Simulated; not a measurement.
# KF: density of states around the gap, and what it means for S

Carobbiite (KF), cubic, space group Fm3̄m (No. 225); a = 5.344 Å. Bands from Quantum ESPRESSO (PBEsol, 18 × 18 × 18 k-points) were interpolated to a fine mesh. The curves assume rigid bands and one relaxation time τ for all carriers.

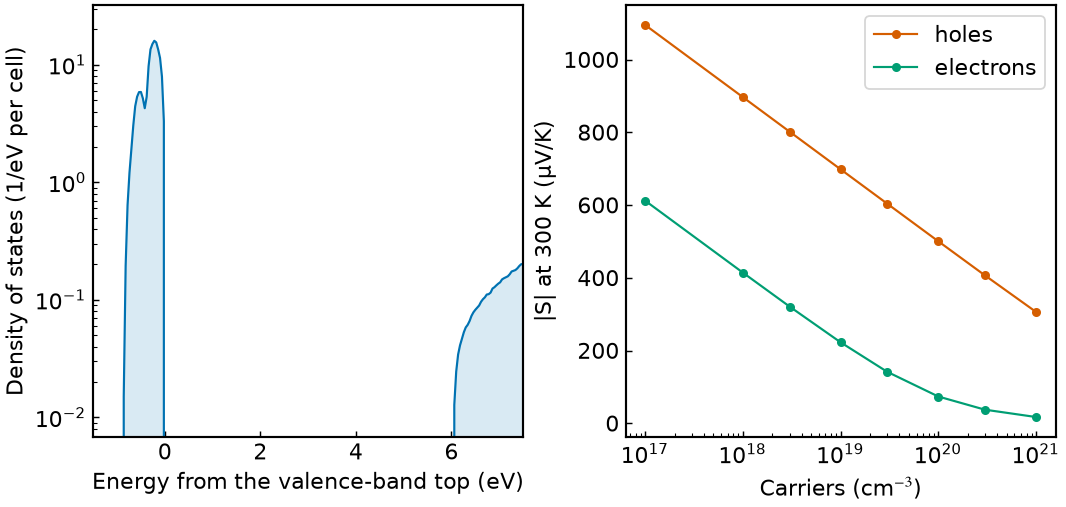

The computed gap is 6.04 eV; gaps from PBEsol are as a rule too small. Within 0.3 eV of the edges of the gap the cell has 3.6 states below and 0.012 above, both spins counted. Where an edge holds more states, the same number of carriers leaves the Fermi level further out of the band, so |S| is larger for holes: 500 against 74 µV/K for electrons at 10²⁰ cm⁻³. A crystal with so wide a gap can hardly be doped like this; the curves show what its bands alone would give.

Measured cost of this study's runs, whether or not they are used above (KF, 2 atoms), on shared hosts:

| program | run | level | k-mesh | cutoff | dense mesh | hardware | runs | wall time |
| --- | --- | --- | --- | --- | --- | --- | --- | --- |
| Quantum ESPRESSO's pw.x | SCF | PBEsol | 6×6×6 | 84 Ry | – | 8 MPI ranks of Intel Xeon Platinum 8259CL at 2.50GHz (Skylake/Cascade Lake) | 7 | 3.2 to 11 s each |
| Quantum ESPRESSO's pw.x | SCF | PBEsol | 8×8×8 | 84 Ry | – | 8 MPI ranks of Intel Xeon Platinum 8259CL at 2.50GHz (Skylake/Cascade Lake) | 1 | 5.8 s |
| Quantum ESPRESSO's pw.x | states at fixed density | PBEsol | 22×22×22 | 84 Ry | 22×22×22 | 8 MPI ranks of Intel Xeon Platinum 8259CL at 2.50GHz (Skylake/Cascade Lake) | 1 | 35 s |
| Quantum ESPRESSO's pw.x | bands at fixed density | PBEsol | – | 84 Ry | – | 8 MPI ranks of Intel Xeon Platinum 8259CL at 2.50GHz (Skylake/Cascade Lake) | 7 | 2.5 to 31 s each |
| Quantum ESPRESSO's ph.x | phonons by linear response | PBEsol | 8×8×8 | 84 Ry | – | 8 MPI ranks of Intel Xeon Platinum 8259CL at 2.50GHz (Skylake/Cascade Lake) | 1 | 78 s |
| Quantum ESPRESSO's dynmat.x | zone-centre modes, IR and Raman | PBEsol | 8×8×8 | 84 Ry | – | 1 thread of Intel Xeon Platinum 8259CL at 2.50GHz (Skylake/Cascade Lake) | 2 | 0.6 s each |
| Quantum ESPRESSO's pw.x | SCF | PBEsol, spin-orbit | 8×8×8 | 84 Ry | – | 8 MPI ranks of Intel Xeon Platinum 8259CL at 2.50GHz (Skylake/Cascade Lake) | 1 | 17 s |
| Quantum ESPRESSO's pw.x | states at fixed density | PBEsol, spin-orbit | 16×16×16 | 84 Ry | 16×16×16 | 8 MPI ranks of Intel Xeon Platinum 8259CL at 2.50GHz (Skylake/Cascade Lake) | 1 | 62 s |
| Quantum ESPRESSO's pw.x | bands at fixed density | PBEsol, spin-orbit | – | 84 Ry | – | 8 MPI ranks of Intel Xeon Platinum 8259CL at 2.50GHz (Skylake/Cascade Lake) | 1 | 80 s |
| Quantum ESPRESSO's pw.x | SCF | PBEsol | 8×8×8 | 45 Ry | – | 8 MPI ranks of Intel Xeon Platinum 8259CL at 2.50GHz (Skylake/Cascade Lake) | 1 | 3.7 s |
| Quantum ESPRESSO's pw.x | states at fixed density | PBEsol | 18×18×18 | 45 Ry | 18×18×18 | 8 MPI ranks of Intel Xeon Platinum 8259CL at 2.50GHz (Skylake/Cascade Lake) | 1 | 7.8 s |
| Quantum ESPRESSO's pw.x | bands at fixed density | PBEsol | – | 45 Ry | – | 8 MPI ranks of Intel Xeon Platinum 8259CL at 2.50GHz (Skylake/Cascade Lake) | 1 | 7.6 s |

Each time is that of one step. Some steps read the files of earlier runs, which need not all be listed here.

[This study's Quantum ESPRESSO runs used version 7.5.]
